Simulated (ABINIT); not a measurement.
# Quasiparticle gap of BaS (Fm-3m) in ABINIT

Aim: the G0W0 gap of BaS (Fm-3m) on PBE with spin-orbit coupling, step by step.

Program: ABINIT 10.8.3. Level of theory: PBE and many-body steps on it, plane waves. Results are calculated unless marked as measured.

## Step 1: Starting point

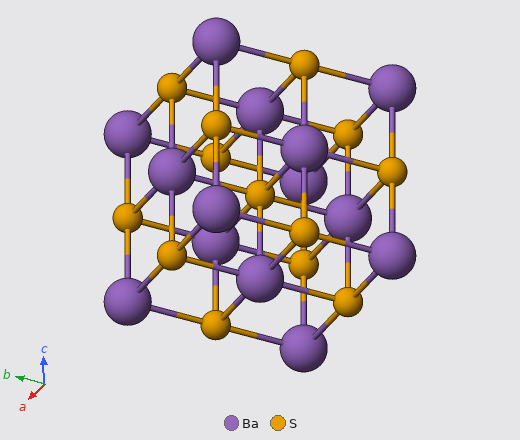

The starting structure, seen from a free direction (barium purple, sulfur orange). This picture shows the conventional cell, with its axes. Some periodic images of atoms are drawn too.

The cell and positions come from the Crystallography Open Database and are kept as given unless a step says otherwise.

## Step 2: Ground state

This step: ABINIT 10.8.3; DFT, PBE with spin-orbit coupling, plane waves, norm-conserving pseudopotentials.

The ground-state density comes first.

run.abi

```
acell 3*1.0 Angstrom
rprim 
  0.000000000000 3.193750000000 3.193750000000
  3.193750000000 0.000000000000 3.193750000000
  3.193750000000 3.193750000000 0.000000000000
ntypat 2
znucl 56 16
natom 2
typat 1 2
xred 
  0.000000000000 0.000000000000 0.000000000000
  0.500000000000 0.500000000000 0.500000000000
pp_dirpath "pseudos"
pseudos "Ba.upf, S.upf"
ecut 20
nspinor 2
ngkpt 4 4 4
nshiftk 1
shiftk 0 0 0
kptopt 1
chksymbreak 0
nband 26
occopt 1
tolvrs 1e-10
nstep 60
prtwf 0
optforces 0
optstress 0
indata_prefix "in"
outdata_prefix "out"
tmpdata_prefix "tmp"
```

Started as:

```
$ OMP_NUM_THREADS=1 mpirun -n 4 abinit run.abi > log
```

Numbers of over 12 decimals in the logs are rounded to 6 here.

The log of the run:

```text
.Version 10.8.3 of ABINIT. v10.8.2 released Aug 2026.

 Symmetries : space group Fm -3 m (#225); Bravais cF (face-center cubic)
================================================================================
 Values of the parameters that define the memory need of the present run
     intxc =       0    ionmov =       0      iscf =       7    lmnmax =      18
     lnmax =      18     mgfft =      36  mpssoang =       5    mqgrid =    3001
     natom =       2  nloc_mem =       1    nspden =       1   nspinor =       2
    nsppol =       1      nsym =      48    n1xccc =    2501    ntypat =       2
    occopt =       1   xclevel =       2
-    mband =          26        mffmem =           1         mkmem =           2
       mpw =        1893          nfft =       46656          nkpt =           8
================================================================================
  Rough estimation (10% accuracy) of disk space for files :
================================================================================

--------------------------------------------------------------------------------
------------- Echo of variables that govern the present computation ------------
--------------------------------------------------------------------------------
 -outvars: echo values of preprocessed input variables --------
            acell      1.8897261259E+00  1.8897261259E+00  1.8897261259E+00 Bohr

      chksymbreak           0
             ecut      2.00000000E+01 Hartree
-          fftalg         312

              ixc     -101130
              kpt      0.00000000E+00  0.00000000E+00  0.00000000E+00
                       2.50000000E-01  0.00000000E+00  0.00000000E+00
                       5.00000000E-01  0.00000000E+00  0.00000000E+00
                       2.50000000E-01  2.50000000E-01  0.00000000E+00
                       5.00000000E-01  2.50000000E-01  0.00000000E+00
                      -2.50000000E-01  2.50000000E-01  0.00000000E+00
                       5.00000000E-01  5.00000000E-01  0.00000000E+00
                      -2.50000000E-01  5.00000000E-01  2.50000000E-01
         kptrlatt        4    0    0      0    4    0      0    0    4
          kptrlen      3.41408849E+01
P           mkmem           2
            natom           2
            nband          26
            ngfft          36      36      36
             nkpt           8
          nspinor           2
            nstep          60
             nsym          48
           ntypat           2
              occ      1.000000  1.000000  1.000000  1.000000  1.000000  1.000000
                       1.000000  1.000000  1.000000  1.000000  1.000000  1.000000
                       1.000000  1.000000  1.000000  1.000000  0.000000  0.000000
                       0.000000  0.000000  0.000000  0.000000  0.000000  0.000000
                       0.000000  0.000000
        optforces           0
        optstress           0
            prtwf           0
            rprim      0.0000000000E+00  3.1937500000E+00  3.1937500000E+00
                       3.1937500000E+00  0.0000000000E+00  3.1937500000E+00
                       3.1937500000E+00  3.1937500000E+00  0.0000000000E+00
          spgroup         225

           tolvrs      1.00000000E-10

             xred      0.0000000000E+00  0.0000000000E+00  0.0000000000E+00
                       5.0000000000E-01  5.0000000000E-01  5.0000000000E-01
            znucl       56.00000   16.00000

================================================================================

 chkinp: Checking input parameters for consistency.

================================================================================
== DATASET  1 ==================================================================
-   mpi_nproc: 4, omp_nthreads: 1 (-1 if OMP is not activated)

--- !DatasetInfo
iteration_state: {dtset: 1, }
dimensions: {natom: 2, nkpt: 8, mband: 26, nsppol: 1, nspinor: 2, nspden: 1, mpw: 1893, }
cutoff_energies: {ecut:  20.0, pawecutdg:  -1.0, }
electrons: {nelect:   1.60000000E+01, charge:   0.00000000E+00, occopt:   1.00000000E+00, tsmear:   1.00000000E-02, }

 Real(R)+Recip(G) space primitive vectors, cartesian coordinates (Bohr,Bohr^-1):
 R(1)=  0.0000000  6.0353128  6.0353128  G(1)= -0.0828457  0.0828457  0.0828457
 R(2)=  6.0353128  0.0000000  6.0353128  G(2)=  0.0828457 -0.0828457  0.0828457
 R(3)=  6.0353128  6.0353128  0.0000000  G(3)=  0.0828457  0.0828457 -0.0828457
 Unit cell volume ucvol=  4.3967255E+02 bohr^3
 Angles (23,13,12)=  6.00000000E+01  6.00000000E+01  6.00000000E+01 degrees

 getcut: wavevector=  0.0000  0.0000  0.0000  ngfft=  36  36  36
         ecut(hartree)=     20.000   => boxcut(ratio)=   2.09511

--- Pseudopotential description ------------------------------------------------
- Ba Generated using ONCVPSP code by D. R. Hamann
- 56.00000  10.00000  180419                  znucl, zion, pspdat
12 -101130 2 -1 1958                          pspcod,pspxc,lmax,lloc,mmax
     nproj     2     4     4     0
     spin-orbit psp
        nprojso     4     4     0
  pspatm : epsatm=   26.75230557
         --- l  ekb(1:nproj) -->
             0    0.672617    6.665807
             1    4.978102    0.415169    0.012799    0.000491
             2    2.533363    0.416634    0.001442    0.000020
  spin-orbit 1   -0.421689    0.288442    0.063418   -0.006729
  spin-orbit 2    0.049983   -0.043624    0.011004   -0.000570
 pspatm: atomic psp has been read  and splines computed

- S Generated using ONCVPSP code by D. R. Hamann
- 16.00000   6.00000  180416                  znucl, zion, pspdat
12 -101130 2 -1 1146                          pspcod,pspxc,lmax,lloc,mmax
     nproj     2     3     2     0
     spin-orbit psp
        nprojso     3     3     0
  pspatm : epsatm=    9.02154350
         --- l  ekb(1:nproj) -->
             0    0.574336    6.763597
             1    3.228904    0.888476    0.000329
             2   -3.547470   -0.986489
  spin-orbit 1    0.096764   -0.027776    0.009511
  spin-orbit 2    0.001615    0.000361   -0.000189
 pspatm: atomic psp has been read  and splines computed

   5.72381585E+02                                ecore*ucvol(ha*bohr**3)
--------------------------------------------------------------------------------

_setup2: Arith. and geom. avg. npw (full set) are    1879.078    1879.063

================================================================================

--- !BeginCycle
iteration_state: {dtset: 1, }
solver: {iscf: 7, nstep: 60, nline: 4, wfoptalg: 0, }
tolerances: {tolvrs: 1.00E-10, }

     iter   Etot(hartree)      deltaE(h)  residm     vres2
 ETOT  1  -39.257793234557    -3.926E+01 2.345E-02 1.167E+02
 ETOT  2  -39.289866810571    -3.207E-02 6.790E-03 2.017E+01
 ETOT  3  -39.295417748086    -5.551E-03 3.492E-04 1.354E-01
 ETOT  4  -39.295438209119    -2.046E-05 1.129E-04 4.065E-03
 ETOT  5  -39.295438754065    -5.449E-07 2.946E-04 5.077E-04
 ETOT  6  -39.295438791489    -3.742E-08 1.192E-04 6.153E-06
 ETOT  7  -39.295438791819    -3.300E-10 2.742E-04 9.857E-08
 ETOT  8  -39.295438791827    -8.264E-12 9.424E-05 2.368E-09
 ETOT  9  -39.295438791827    -1.918E-13 1.916E-04 8.944E-12

 At SCF step    9       vres2   =  8.94E-12 < tolvrs=  1.00E-10 =>converged.

--- !ResultsGS
iteration_state: {dtset: 1, }
comment   : Summary of ground state results
lattice_vectors:
- [  0.0000000,   6.0353128,   6.0353128, ]
- [  6.0353128,   0.0000000,   6.0353128, ]
- [  6.0353128,   6.0353128,   0.0000000, ]
lattice_lengths: [   8.53522,    8.53522,    8.53522, ]
lattice_angles: [ 60.000,  60.000,  60.000, ] # degrees, (23, 13, 12)
lattice_volume:   4.3967255E+02
convergence: {deltae: -1.918E-13, res2:  8.944E-12, residm:  1.916E-04, diffor:  0.000E+00, }
etotal    :  -3.92954388E+01
entropy   :   0.00000000E+00
fermie    :   1.37231938E-01
cartesian_stress_tensor: null
pressure_GPa: null
xred      :
- [  0.0000E+00,   0.0000E+00,   0.0000E+00, Ba]
- [  5.0000E-01,   5.0000E-01,   5.0000E-01,  S]
cartesian_forces: null
force_length_stats: {min: null, max: null, mean: null, }

 Integrated electronic density in atomic spheres:
 ------------------------------------------------
 Atom  Sphere_radius  Integrated_density
    1        2.00000          5.25479628
    2        2.00000          3.90761601
================================================================================

 ----iterations are completed or convergence reached----

 Mean square residual over all n,k,spin=   19.848E-07; max=  19.158E-05
 reduced coordinates (array xred) for    2 atoms
       0.000000000000      0.000000000000      0.000000000000
       0.500000000000      0.500000000000      0.500000000000
 rms dE/dt=  0.0000E+00; max dE/dt=  0.0000E+00; dE/dt below (all hartree)
    1       0.000000000000      0.000000000000      0.000000000000
    2       0.000000000000      0.000000000000      0.000000000000

 cartesian coordinates (angstrom) at end:
    1      0.000000     0.000000     0.000000
    2      3.193750     3.193750     3.193750
 length scales=  1.889726125908  1.889726125908  1.889726125908 bohr
              =  1.000000000000  1.000000000000  1.000000000000 angstroms
 prteigrs : about to open file out_EIG
 Fermi (or HOMO) energy (hartree) =   0.13723   Average Vxc (hartree)=  -0.32348
 Eigenvalues (hartree) for nkpt=   8  k points:
 kpt#   1, nband= 26, wtk=  0.01563, kpt=  0.0000  0.0000  0.0000 (reduced coord)
  -0.82059   -0.82059   -0.32453   -0.32453   -0.24891   -0.24891   -0.24891   -0.24891
  -0.24414   -0.24414    0.13205    0.13205    0.13723    0.13723    0.13723    0.13723
   0.26878    0.26878    0.27804    0.27804    0.27804    0.27804    0.28050    0.28050
   0.31310    0.31310
 prteigrs : prtvol=0 or 1, do not print more k-points.

--- !EnergyTerms
iteration_state     : {dtset: 1, }
comment             : Components of total free energy in Hartree
kinetic             :  1.04193456673583E+01
hartree             :  4.60122959737796E+00
xc                  : -9.91311513131203E+00
Ewald energy        : -3.12456541786108E+01
psp_core            :  1.30183607770304E+00
local_psp           : -1.94027040994016E+01
non_local_psp       :  4.94362327505776E+00
total_energy        : -3.92954387918274E+01
total_energy_eV     : -1.06928336266972E+03
band_energy         : -3.15729147696831E+00

== END DATASET(S) ==============================================================
================================================================================

 -outvars: echo values of variables after computation  --------
           etotal     -3.9295438792E+01
            nband          26
             nkpt           8
          spgroup         225
 [... the other variables as echoed above ...]

 Calculation completed.
```

The job ended after 9.7 s (4 MPI ranks of Arm Neoverse V2, shared host; peak memory 0.29 GiB; 38 s of CPU time).

This step gave:

```yaml
total_energy: -1069.2834 eV
gap: 2.095 eV
k_of_the_valence_top: 0, 0, 0
k_of_the_conduction_bottom: 0.5, 0.5, 0
least_direct_gap: 2.184 eV
```

The gap is indirect, with the least direct gap 0.09 eV higher.

## Step 3: Bands along the symmetry lines

The cheap functional maps the bands first; the places of the edges decide which points the dearer methods must see.

run.abi

```
acell 3*1.0 Angstrom
rprim 
  0.000000000000 3.193750000000 3.193750000000
  3.193750000000 0.000000000000 3.193750000000
  3.193750000000 3.193750000000 0.000000000000
ntypat 2
znucl 56 16
natom 2
typat 1 2
xred 
  0.000000000000 0.000000000000 0.000000000000
  0.500000000000 0.500000000000 0.500000000000
pp_dirpath "pseudos"
pseudos "Ba.upf, S.upf"
ecut 20
nspinor 2
iscf -2
irdden 1
kptopt 0
nkpt 26
kpt 
  0.00000000 0.00000000 0.00000000
  0.12500000 0.00000000 0.12500000
  0.25000000 0.00000000 0.25000000
  0.37500000 0.00000000 0.37500000
  0.50000000 0.00000000 0.50000000
  0.53125000 0.06250000 0.53125000
  0.56250000 0.12500000 0.56250000
  0.59375000 0.18750000 0.59375000
  0.62500000 0.25000000 0.62500000
  0.37500000 0.37500000 0.75000000
  0.28125000 0.28125000 0.56250000
  0.18750000 0.18750000 0.37500000
  0.09375000 0.09375000 0.18750000
  0.00000000 0.00000000 0.00000000
  0.12500000 0.12500000 0.12500000
  0.25000000 0.25000000 0.25000000
  0.37500000 0.37500000 0.37500000
  0.50000000 0.50000000 0.50000000
  0.50000000 0.43750000 0.56250000
  0.50000000 0.37500000 0.62500000
  0.50000000 0.31250000 0.68750000
  0.50000000 0.25000000 0.75000000
  0.50000000 0.18750000 0.68750000
  0.50000000 0.12500000 0.62500000
  0.50000000 0.06250000 0.56250000
  0.50000000 0.00000000 0.50000000
istwfk *1
nband 32
nbdbuf 6
tolwfr 1e-08
nstep 40
prtwf 0
prtvol 0
indata_prefix "in"
outdata_prefix "out"
tmpdata_prefix "tmp"
```

The log of the run:

```text
.Version 10.8.3 of ABINIT. v10.8.2 released Aug 2026.

 Symmetries : space group Fm -3 m (#225); Bravais cF (face-center cubic)
[... echo of the input left out ...]
== DATASET  1 ==================================================================
-   mpi_nproc: 4, omp_nthreads: 1 (-1 if OMP is not activated)

--- !DatasetInfo
iteration_state: {dtset: 1, }
dimensions: {natom: 2, nkpt: 26, mband: 32, nsppol: 1, nspinor: 2, nspden: 1, mpw: 1893, }
cutoff_energies: {ecut:  20.0, pawecutdg:  -1.0, }
electrons: {nelect:   1.60000000E+01, charge:   0.00000000E+00, occopt:   1.00000000E+00, tsmear:   1.00000000E-02, }

 Real(R)+Recip(G) space primitive vectors, cartesian coordinates (Bohr,Bohr^-1):
 R(1)=  0.0000000  6.0353128  6.0353128  G(1)= -0.0828457  0.0828457  0.0828457
 R(2)=  6.0353128  0.0000000  6.0353128  G(2)=  0.0828457 -0.0828457  0.0828457
 R(3)=  6.0353128  6.0353128  0.0000000  G(3)=  0.0828457  0.0828457 -0.0828457
 Unit cell volume ucvol=  4.3967255E+02 bohr^3
 Angles (23,13,12)=  6.00000000E+01  6.00000000E+01  6.00000000E+01 degrees

 getcut: wavevector=  0.0000  0.0000  0.0000  ngfft=  36  36  36
         ecut(hartree)=     20.000   => boxcut(ratio)=   2.09511

--- Pseudopotential description ------------------------------------------------
- Ba Generated using ONCVPSP code by D. R. Hamann
- 56.00000  10.00000  180419                  znucl, zion, pspdat
12 -101130 2 -1 1958                          pspcod,pspxc,lmax,lloc,mmax
     nproj     2     4     4     0
     spin-orbit psp
        nprojso     4     4     0
  pspatm : epsatm=   26.75230557
         --- l  ekb(1:nproj) -->
             0    0.672617    6.665807
             1    4.978102    0.415169    0.012799    0.000491
             2    2.533363    0.416634    0.001442    0.000020
  spin-orbit 1   -0.421689    0.288442    0.063418   -0.006729
  spin-orbit 2    0.049983   -0.043624    0.011004   -0.000570
 pspatm: atomic psp has been read  and splines computed

- S Generated using ONCVPSP code by D. R. Hamann
- 16.00000   6.00000  180416                  znucl, zion, pspdat
12 -101130 2 -1 1146                          pspcod,pspxc,lmax,lloc,mmax
     nproj     2     3     2     0
     spin-orbit psp
        nprojso     3     3     0
  pspatm : epsatm=    9.02154350
         --- l  ekb(1:nproj) -->
             0    0.574336    6.763597
             1    3.228904    0.888476    0.000329
             2   -3.547470   -0.986489
  spin-orbit 1    0.096764   -0.027776    0.009511
  spin-orbit 2    0.001615    0.000361   -0.000189
 pspatm: atomic psp has been read  and splines computed

--------------------------------------------------------------------------------

================================================================================
 prteigrs : about to open file out_EIG
 Non-SCF case, kpt    1 (  0.00000  0.00000  0.00000), residuals and eigenvalues=
[...]
6.1770E-01  6.1945E-01
 Non-SCF case, kpt    3 (  0.25000  0.00000  0.25000), residuals and eigenvalues=
[...]
5.5264E-01  5.5574E-01
[...]
Non-SCF case, kpt   25 (  0.50000  0.06250  0.56250), residuals and eigenvalues=
[...]
5.7706E-01  5.8188E-01
 Non-SCF case, kpt   26 (  0.50000  0.00000  0.50000), residuals and eigenvalues=
[...]
3.5477E-01  3.5477E-01  3.5801E-01  3.5801E-01  4.1013E-01  4.1013E-01
  4.1425E-01  4.1425E-01  4.1798E-01  4.1798E-01  4.4776E-01  4.4776E-01
  5.8154E-01  5.8728E-01

--- !ResultsGS
iteration_state: {dtset: 1, }
comment   : Summary of ground state results
lattice_vectors:
- [  0.0000000,   6.0353128,   6.0353128, ]
- [  6.0353128,   0.0000000,   6.0353128, ]
- [  6.0353128,   6.0353128,   0.0000000, ]
lattice_lengths: [   8.53522,    8.53522,    8.53522, ]
lattice_angles: [ 60.000,  60.000,  60.000, ] # degrees, (23, 13, 12)
lattice_volume:   4.3967255E+02
convergence: {deltae:  0.000E+00, res2:  0.000E+00, residm:  9.883E-09, diffor:  0.000E+00, }
etotal    :  -3.92954388E+01
entropy   :   0.00000000E+00
fermie    :   1.37231938E-01
cartesian_stress_tensor: null
pressure_GPa: null
xred      :
- [  0.0000E+00,   0.0000E+00,   0.0000E+00, Ba]
- [  5.0000E-01,   5.0000E-01,   5.0000E-01,  S]
cartesian_forces: null
force_length_stats: {min: null, max: null, mean: null, }

 Integrated electronic density in atomic spheres:
 ------------------------------------------------
 Atom  Sphere_radius  Integrated_density
    1        2.00000          5.25479628
    2        2.00000          3.90761601
================================================================================

 ----iterations are completed or convergence reached----

 Mean square residual over all n,k,spin=   46.060E-10; max=  98.826E-10
 reduced coordinates (array xred) for    2 atoms
       0.000000000000      0.000000000000      0.000000000000
       0.500000000000      0.500000000000      0.500000000000

 cartesian coordinates (angstrom) at end:
    1      0.000000     0.000000     0.000000
    2      3.193750     3.193750     3.193750
 length scales=  1.889726125908  1.889726125908  1.889726125908 bohr
              =  1.000000000000  1.000000000000  1.000000000000 angstroms
 prteigrs : about to open file out_EIG
 Eigenvalues (hartree) for nkpt=  26  k points:
 kpt#   1, nband= 32, wtk=  1.00000, kpt=  0.0000  0.0000  0.0000 (reduced coord)
[...]
kpt#   2, nband= 32, wtk=  1.00000, kpt=  0.1250  0.0000  0.1250 (reduced coord)
[...]
kpt#   3, nband= 32, wtk=  1.00000, kpt=  0.2500  0.0000  0.2500 (reduced coord)
[...]
kpt#  25, nband= 32, wtk=  1.00000, kpt=  0.5000  0.0625  0.5625 (reduced coord)
[...]
kpt#  26, nband= 32, wtk=  1.00000, kpt=  0.5000  0.0000  0.5000 (reduced coord)
[...]
0.21421    0.21421    0.35477    0.35477    0.35801    0.35801    0.41013    0.41013
   0.41425    0.41425    0.41798    0.41798    0.44776    0.44776    0.58154    0.58728

== END DATASET(S) ==============================================================
================================================================================

 -outvars: echo values of variables after computation  --------
            nband          32
             nkpt          26
          spgroup         225
 [... the other variables as echoed above ...]

 Calculation completed.
```

Run time: 17 s. Hardware: 4 MPI ranks; peak memory 0.3 GiB; 66 s of CPU time.

This step gave:

| Item | Value |
| --- | --- |
| gap | 2.095 eV |
| k of the valence top | 0, 0, 0 |
| k of the conduction bottom | 0.5, 0, 0.5 |
| least direct gap | 2.184 eV |

The gap is 2.095 eV, as in the run before at this level.

Electronic bands along the path, in eV, zero at the top of the highest filled band; v1 is the highest filled band, c1 the lowest empty one:

```csv
point,v4,v3,v2,v1,c1,c2,c3,c4
Γ,0.00,0.00,0.00,0.00,3.58,3.58,3.83,3.83
X,-0.23,-0.23,-0.09,-0.09,2.09,2.09,5.92,5.92
U,-0.64,-0.64,-0.54,-0.54,3.27,3.27,5.92,5.92
jump to K,-0.64,-0.64,-0.54,-0.54,3.27,3.27,5.92,5.92
Γ,0.00,0.00,0.00,0.00,3.58,3.58,3.83,3.83
L,-1.12,-1.12,-1.09,-1.09,5.53,5.53,5.61,5.61
W,-0.58,-0.58,-0.44,-0.44,4.23,4.23,4.27,4.27
X,-0.23,-0.23,-0.09,-0.09,2.09,2.09,5.92,5.92
```

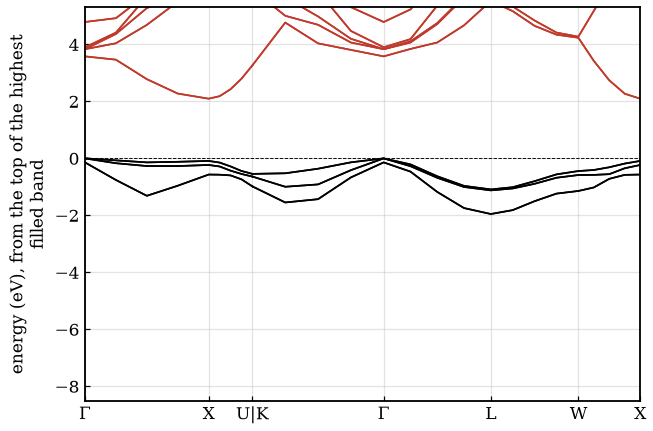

Electronic bands along the path; lines of filled and empty bands in two colours.

(Continued in part 2 of 2.)

[Paths, hosts, dates, memory and timing lines, banners, echoed tables and standing remarks are left out of the program output.]

[Logs are printed without paths, hosts, clocks, repeated set-up lines and the standing remarks that a program may print on its own settings, such as how far it seeks lower states.]

[Runs of the session that timed out or met a known fault of the program may be left out.]

[Hosts, paths, dates, database ids (printed as entryN), source tags and the programs' standing remarks are cut or masked in the printed files.]

[G0W0 gaps are taken among the corrected bands and points alone; a level outside them can change the order at an edge.]

[Where the unnamed code stands beside ABINIT at settings called matched, ABINIT's density can come from a denser mesh and the files from another edition; pairs whose starting gaps differed by over 0.03 eV were left out, so agreement reads better than it is.]
